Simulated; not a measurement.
# Rb3Tl: a listed cell, distorted in several ways

Aim: see how energy, forces, stress and gap of Rb3Tl answer to moves of single atoms, random distortions, further strains and shifts, swapped elements. Nothing is relaxed unless a step says so.

Method: DFT PBE, scalar-relativistic, plane waves, PAW.

2 further runs of the same task are left out: 2 that didn't finish.

**1. The starting structure**

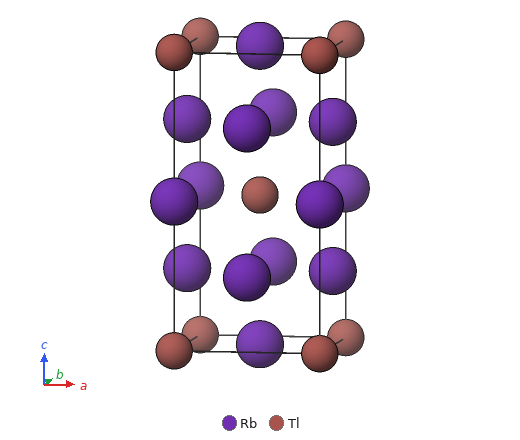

The starting structure, seen slightly off an axis (rubidium purple, thallium brown). Atoms on the faces are drawn again on the opposite ones. The cell drawn here is the conventional one.

Coordinates:

```cif
data_structure
_symmetry_space_group_name_H-M 'I4/mmm'
_symmetry_Int_Tables_number 139
_cell_length_a 6.2112
_cell_length_b 6.2112
_cell_length_c 12.6116
_cell_angle_alpha 90.000
_cell_angle_beta 90.000
_cell_angle_gamma 90.000
_cell_volume 486.54
loop_
_atom_site_label
_atom_site_type_symbol
_atom_site_symmetry_multiplicity
_atom_site_Wyckoff_symbol
_atom_site_fract_x
_atom_site_fract_y
_atom_site_fract_z
_atom_site_occupancy
Rb1 Rb 4 d 0.50000 0.00000 0.25000 1
Rb2 Rb 2 b 0.50000 0.50000 0.00000 1
Tl1 Tl 2 a 0.00000 0.00000 0.00000 1
```

The structure comes from the Materials Project (structure only).

**2. A single atom displaced**

Against the listed cell: atom 1 (Rb) moved by 0.38 Å.

File input.yaml:

```yaml
crystal:
  lattice:
    - [-3.105587, 3.105587, 6.305778]
    - [3.105587, -3.105587, 6.305778]
    - [3.105587, 3.105587, -6.305778]
  atoms:
    - { symbol: Rb, position: [0.3103750595, 0.75, 0.5603750595] }
    - { symbol: Rb, position: [0.75, 0.25, 0.5] }
    - { symbol: Rb, position: [0.5, 0.5, 0.0] }
    - { symbol: Tl, position: [0.0, 0.0, 0.0] }
basis:
  ecutwfc: 420
kpoints:
  mp_grid: { grid: [8, 8, 8] }
hamiltonian:
  xc: pbe
scf:
  occupations: { method: gaussian, width: 0.1 }
output:
  forces: true
  stress: true
  eigenvalues: true
```

Launch:

```
> dft run input.yaml --threads 1 --pin off --max-ram 1331MiB --backend cpu --events-out ev --progress --plain --runs-dir out
```

Standard output (excerpt; [...] marks lines left out):

```text
Warning: RAYON_NUM_THREADS=1 ignored (pool sized by the plan → 1); use --threads N
[...]
Pseudopotentials: kind: paw
Pseudopotential: Rb, paw, valence charge 9, recommended cutoff 420 eV (normal), Rb.paw
Pseudopotential: Tl, paw, valence charge 13, recommended cutoff 420 eV (normal), Tl.paw
Functional definition: PBE
[...]
Crystal: 4 atoms, lattice volume = 243.269 Å³
Basis set: ecut = 420 eV, 4789 PW (Γ), exchange–correlation on 108×108×108 points (8 copies of the dense FFT grid, shifted against one another)
Bands: 24, of which v1, the nominal top of the filled ones, is band 20 counted from 1 (19 counted from 0)
Symmetry: 2 space group operations
Space group: Cm (ITA 8), of the structure as read, at distance tolerance 6.2e-5 Å
k-points: 150 of 512 (time reversal used)
[...]
SCF iter   1: F=—  HF=-21245.950358 eV  |F-HF|=—  |Δ(HF+E_count)|=         —  Δρ=9.82e-4  dr2=3.63e-3  ethr=1.77e-3  ⟨swp⟩=6.1  Hψ=16193  notcnv=0
[...]
SCF iter   7: F=-21245.950244 eV  HF=-21245.950244 eV  |F-HF|=6.76e-9  |Δ(HF+E_count)|=   7.72e-9  Δρ=2.47e-6  dr2=3.72e-8  ethr=2.50e-10  ⟨swp⟩=6.7  Hψ=16488  notcnv=0
[...]
SCF converged after 7 iterations
Free energy (F): -21245.950244 eV
[...]
E sigma→0 (E₀):  -21245.936979 eV
Entropy (-TS):   -0.026530 eV (-6.633 meV/atom)
Fermi energy:    3.716885 eV
[...]
--- Forces (eV/Å), atoms counted from 1 ---
  atom   1  Rb     0.00000000    -0.26870896     0.00672664
  atom   2  Rb     0.00000000     0.17428214     0.00068974
  atom   3  Rb     0.00000000     0.05841358    -0.02573199
  atom   4  Tl     0.00000000     0.03601903     0.01831233
[...]
--- Stress (GPa, compression-positive) ---
        0.056267       0.000000       0.000000
        0.000000      -0.006060      -0.193032
        0.000000      -0.193032       0.023716
  P = ⅓ Tr σ = 0.0246 GPa (0.246 kbar)
--- Band table (eV; the first three rows and the last of 150) ---
  k-point 0: bands = ["-24.9928", "-24.9619", "-24.9445", "-9.2506", "-9.1849", "-9.1561", "-9.0763", "-9.0684", "-8.9961", "-8.9787", "-8.9637", "-8.9630", "-7.8446", "-7.8365", "-7.8107", "-7.8098", "-7.7988", "-2.3655", "2.8585", "3.8370", "4.2268", "4.2603", "5.2347", "5.4465"]
[...]
```

It took 1.8 min on 1 thread of Arm Neoverse N1, shared host; peak memory 0.9 GiB.

**3. A change within a subgroup**

What differs from the listed cell: strain xx, yy, zz, yz, xz, xy = -6.2, -4.5, +0.7, +0.0, -2.1, +0.0 %; atoms moved by 0.03 Å root mean square, at most 0.04 Å.

File input.yaml:

```yaml
crystal:
  lattice:
    - [-3.0468162672, 2.9661771996, 6.4130454059]
    - [2.77945128, -2.9661771996, 6.2813685171]
    - [3.0468162672, 2.9661771996, -6.4130454059]
  atoms:
    - { symbol: Rb, position: [0.2471288596, 0.7506886335, 0.5035597738] }
    - { symbol: Rb, position: [0.7528711404, 0.2493113665, 0.4964402262] }
    - { symbol: Rb, position: [0.5, 0.5, 0.0] }
    - { symbol: Tl, position: [0.0, 0.0, 0.0] }
basis:
  ecutwfc: 420
kpoints:
  mp_grid: { grid: [10, 10, 10] }
hamiltonian:
  xc: pbe
scf:
  occupations: { method: gaussian, width: 0.1 }
output:
  forces: true
  stress: true
  eigenvalues: true
  write_density: true
  write_potential: true
  elf: true
  volumetric_format: npy
```

Launch:

```
> dft run input.yaml --threads 1 --pin off --max-ram 1331MiB --backend cpu --events-out ev --progress --plain --runs-dir out
```

Standard output (excerpt; [...] marks lines left out):

```text
Warning: RAYON_NUM_THREADS=1 ignored (pool sized by the plan → 1); use --threads N
[...]
[... 4 set-up lines as earlier in the session ...]
[...]
Crystal: 4 atoms, lattice volume = 219.277 Å³
Basis set: ecut = 420 eV, 4271 PW (Γ), exchange–correlation on 108×108×108 points (8 copies of the dense FFT grid, shifted against one another)
Bands: 24, of which v1, the nominal top of the filled ones, is band 20 counted from 1 (19 counted from 0)
Symmetry: 4 space group operations
Space group: C2/m (ITA 12), of the structure as read, at distance tolerance 6.0e-5 Å
k-points: 282 of 1000
[...]
SCF iter   1: F=—  HF=-21245.950251 eV  |F-HF|=—  |Δ(HF+E_count)|=         —  Δρ=9.69e-4  dr2=3.44e-3  ethr=1.77e-3  ⟨swp⟩=6.2  Hψ=30638  notcnv=0
[...]
SCF iter   7: F=-21245.949532 eV  HF=-21245.949532 eV  |F-HF|=5.09e-10  |Δ(HF+E_count)|=   2.40e-8  Δρ=1.81e-6  dr2=1.17e-8  ethr=2.50e-10  ⟨swp⟩=10.5  Hψ=48545  notcnv=0
[...]
SCF converged after 7 iterations
Free energy (F): -21245.949532 eV
[...]
E sigma→0 (E₀):  -21245.937177 eV
Entropy (-TS):   -0.024710 eV (-6.177 meV/atom)
Fermi energy:    4.367326 eV
[...]
--- Forces (eV/Å), atoms counted from 1 ---
  atom   1  Rb    -0.06288531    -0.00000000    -0.00195994
  atom   2  Rb     0.06288531     0.00000000     0.00195994
  atom   3  Rb     0.00000000     0.00000000     0.00000000
  atom   4  Tl     0.00000000    -0.00000000     0.00000000
[...]
--- Stress (GPa, compression-positive) ---
        0.613674      -0.000000       0.170914
       -0.000000       0.647871      -0.000000
        0.170914      -0.000000       0.362251
  P = ⅓ Tr σ = 0.5413 GPa (5.413 kbar)
--- Band table (eV; the first three rows and the last of 282) ---
[... band rows left out ...]
[...]
```

Run time: 3.1 min. Hardware: 1 thread of Arm Neoverse N1, shared host; peak memory 1.1 GiB.

Axes a, b and c in the maps are those of this run's conventional cell (a, b, c = 13.738, 5.932, 5.828 Å).

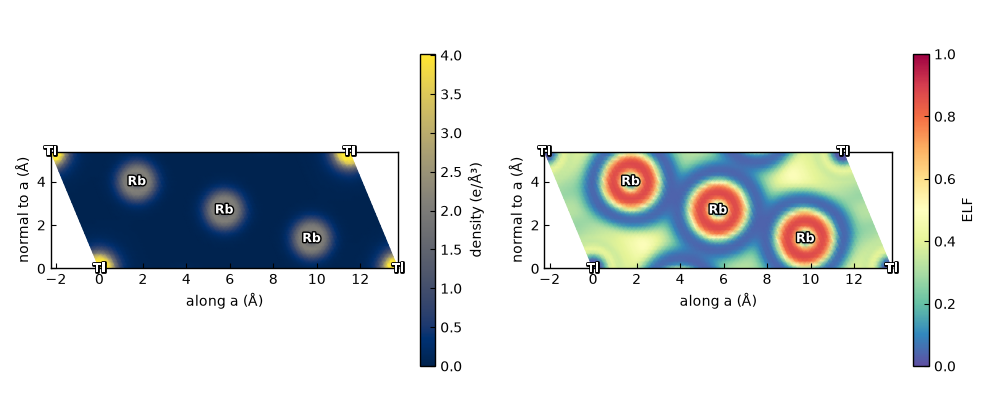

Density (left) and ELF (right) in a lattice plane of the grid's cell (edges 13.74 and 5.83 Å, at 0.000 of the third edge), which holds Rb and Tl. Only atoms in the plane are labelled; the density scale stops at 4.02 e/Å³. Both are smooth fields of the valence electrons: close to the nuclei they are not physical.

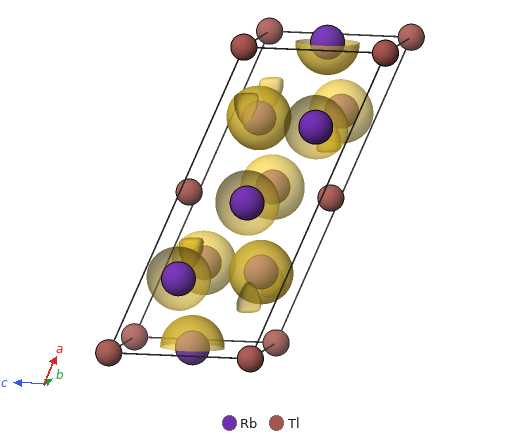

Surface of ELF = 0.43, drawn in one cell.

The highest ELF values outside the cores: 0.49 between the atoms, 2.5 Å from Tl.

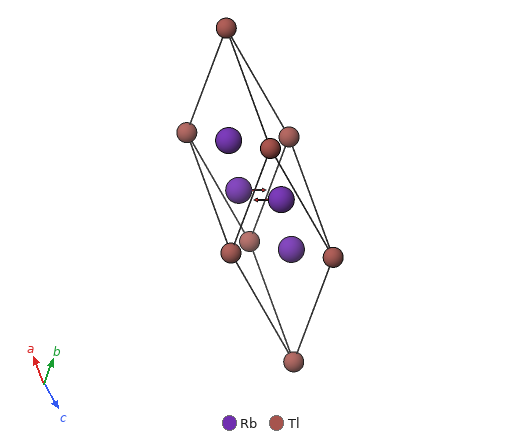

The distorted cell with the forces as red arrows; the longest stands for 0.06 eV/Å.

**4. One element swapped, cell strained: Rb → Cs, first probe**

What differs from the listed cell: Cs takes all sites of Rb, and lengths are scaled by 1.054 as a first guess of the size; strain xx, yy, zz, yz, xz, xy = -3.1, -3.1, -4.6, +0.0, +0.0, +0.0 %.

File input.yaml:

```yaml
crystal:
  lattice:
    - [-3.1717890874, 3.1717890874, 6.3405362317]
    - [3.1717890874, -3.1717890874, 6.3405362317]
    - [3.1717890874, 3.1717890874, -6.3405362317]
  atoms:
    - { symbol: Cs, position: [0.25, 0.75, 0.5] }
    - { symbol: Cs, position: [0.75, 0.25, 0.5] }
    - { symbol: Cs, position: [0.5, 0.5, 0.0] }
    - { symbol: Tl, position: [0.0, 0.0, 0.0] }
basis:
  ecutwfc: 420
kpoints:
  mp_grid: { grid: [4, 4, 4] }
hamiltonian:
  xc: pbe
scf:
  occupations: { method: gaussian, width: 0.1 }
output:
  forces: true
  stress: true
  eigenvalues: true
```

Launch:

```
> dft run input.yaml --threads 1 --pin off --max-ram 1331MiB --backend cpu --events-out ev --progress --plain --runs-dir out
```

Standard output (excerpt; [...] marks lines left out):

```text
[...]
SCF converged after 7 iterations
Free energy (F): -28456.112577 eV
[...]
E sigma→0 (E₀):  -28456.100199 eV
Entropy (-TS):   -0.024756 eV (-6.189 meV/atom)
Fermi energy:    4.848541 eV
[...]
--- Forces (eV/Å), atoms counted from 1 ---
  atom   1  Cs    -0.00000000     0.00000000    -0.00000000
  atom   2  Cs     0.00000000    -0.00000000     0.00000000
  atom   3  Cs     0.00000000     0.00000000     0.00000000
  atom   4  Tl     0.00000000    -0.00000000     0.00000000
[...]
--- Stress (GPa, compression-positive) ---
        0.436036      -0.000000       0.000000
       -0.000000       0.436036       0.000000
        0.000000       0.000000       0.270129
  P = ⅓ Tr σ = 0.3807 GPa (3.807 kbar)
--- Band table (eV; the first three rows and the last of 13) ---
  k-point 0: bands = ["-18.8019", "-18.6730", "-18.6313", "-6.6111", "-6.6100", "-6.5688", "-6.5688", "-6.5409", "-5.9114", "-5.7093", "-5.7093", "-5.6136", "-5.6136", "-5.4133", "-5.3355", "-5.3051", "-5.3051", "-1.1439", "4.2019", "4.6908", "5.1833", "5.1833", "5.8478", "6.1784"]
[...]
```

Run time: 12 s. Hardware: 1 thread of Arm Neoverse N1, shared host; peak memory 0.48 GiB.

**5. Substitution of an element, cell strained: Rb → Cs**

input.yaml: that of step 4 with these lines changed.

```diff
@@ -13,3 +13,3 @@
 kpoints:
-  mp_grid: { grid: [4, 4, 4] }
+  mp_grid: { grid: [10, 10, 10] }
 hamiltonian:
```

Launch:

```
> dft run input.yaml --threads 1 --pin off --max-ram 1331MiB --backend cpu --events-out ev --progress --plain --runs-dir out
```

Standard output (excerpt; [...] marks lines left out):

```text
Warning: RAYON_NUM_THREADS=1 ignored (pool sized by the plan → 1); use --threads N
[...]
[... 1 set-up line as earlier in the session ...]
Pseudopotential: Cs, paw, valence charge 9, recommended cutoff 420 eV (normal), Cs.paw
[... 2 set-up lines as earlier in the session ...]
[...]
Crystal: 4 atoms, lattice volume = 255.149 Å³
Basis set: ecut = 420 eV, 4941 PW (Γ), exchange–correlation on 108×108×108 points (8 copies of the dense FFT grid, shifted against one another)
Bands: 24, of which v1, the nominal top of the filled ones, is band 20 counted from 1 (19 counted from 0)
Symmetry: 16 space group operations
Space group: I4/mmm (ITA 139), of the structure as read, at distance tolerance 6.3e-5 Å
k-points: 102 of 1000
[...]
SCF iter   1: F=—  HF=-28456.106657 eV  |F-HF|=—  |Δ(HF+E_count)|=         —  Δρ=2.03e-3  dr2=3.93e-2  ethr=1.77e-3  ⟨swp⟩=7.2  Hψ=11713  notcnv=0
[...]
SCF iter   8: F=-28456.098976 eV  HF=-28456.098976 eV  |F-HF|=7.36e-9  |Δ(HF+E_count)|=   6.55e-8  Δρ=2.40e-6  dr2=2.90e-8  ethr=2.50e-10  ⟨swp⟩=8.2  Hψ=11976  notcnv=0
[...]
SCF converged after 8 iterations
Free energy (F): -28456.098976 eV
[...]
E sigma→0 (E₀):  -28456.083219 eV
Entropy (-TS):   -0.031513 eV (-7.878 meV/atom)
Fermi energy:    4.873833 eV
[...]
--- Forces (eV/Å), atoms counted from 1 ---
  atom   1  Cs    -0.00000000    -0.00000000     0.00000000
  atom   2  Cs     0.00000000    -0.00000000    -0.00000000
  atom   3  Cs     0.00000000     0.00000000    -0.00000000
  atom   4  Tl     0.00000000    -0.00000000    -0.00000000
[...]
--- Stress (GPa, compression-positive) ---
        0.429334      -0.000000       0.000000
       -0.000000       0.429334      -0.000000
        0.000000      -0.000000       0.284344
  P = ⅓ Tr σ = 0.3810 GPa (3.810 kbar)
--- Band table (eV; the first three rows and the last of 102) ---
[... band rows left out ...]
[...]
```

It took 75 s on 1 thread of Arm Neoverse N1, shared host; peak memory 0.78 GiB.

(Part 1 of 2 ends here.)
